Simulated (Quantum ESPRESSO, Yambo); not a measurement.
CdSe (F-43m), treated twice.

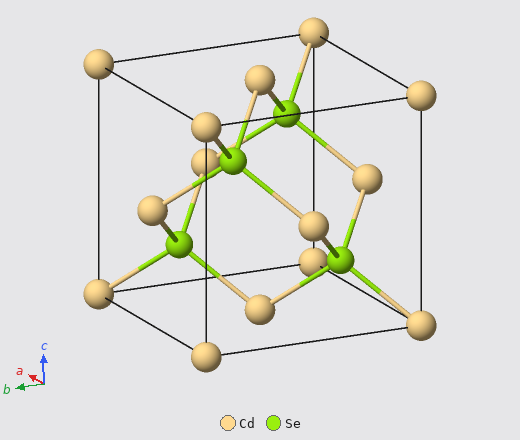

The structure (cadmium orange, selenium green). Bonds to atoms that aren't drawn are left out. Some periodic images of atoms are drawn too.

```
Cd Se
1.0
     0.00000    3.07027    3.07027
     3.07027    0.00000    3.07027
     3.07027    3.07027    0.00000
Cd Se
1 1
Cartesian
  0.0000 0.0000 0.0000
  4.6054 4.6054 4.6054
```

The cell and positions are those that the Materials Project relaxed with its own functionals (PBE, PBE+U or r2SCAN), kept fixed.

The first (Yambo, G0W0 on PBE, norm-conserving files, 4×4×4 mesh, 169 bands, screening to 142.9 eV, Godby-Needs plasmon pole) moved the gap on the mesh from 0.55 eV to 1.71 eV.

**Question.** What gap does the second give (Yambo, one-shot COHSEX on PBE, norm-conserving files, 4×4×4 mesh, 169 bands, screening to 142.9 eV, static)?

2.01 eV, that is +0.30 eV from the first. The static limit lacks the factor Z and usually overshoots.

In the one-shot COHSEX run levels were corrected at 1 k point alone, so a gap called «on the mesh» is the least over those, and an edge elsewhere would be missed.

The 4×4×4 mesh is coarse for this cell, which bears on the long-range parts of exchange and screening.

Measured cost of this study's runs, whether or not they are used above (PBE, CdSe, 2 atoms, cutoff 94 Ry), all on 4 MPI ranks of Arm Neoverse N1, shared host:

| program | run | k-mesh | bands | wall time |
| --- | --- | --- | --- | --- |
| Quantum ESPRESSO's pw.x | SCF | 6×6×6 | – | 28 s |
| Quantum ESPRESSO's pw.x | states at fixed density | 4×4×4 | 389 | 2.2 min |

Each time is that of one step. Some steps read the files of earlier runs, which need not all be listed here.

[Paths, hosts, dates, memory and timing lines, banners, echoed tables and standing remarks are left out of the program output.]

[Logs are printed without paths, hosts, clocks, repeated set-up lines and the standing remarks that a program may print on its own settings, such as how far it seeks lower states.]

[Runs of the session that timed out or met a known fault of the program may be left out.]

[Hosts, paths, dates, database ids (printed as entryN), source tags and the programs' standing remarks are cut or masked in the printed files.]

[This study's Quantum ESPRESSO runs used version 7.5.]
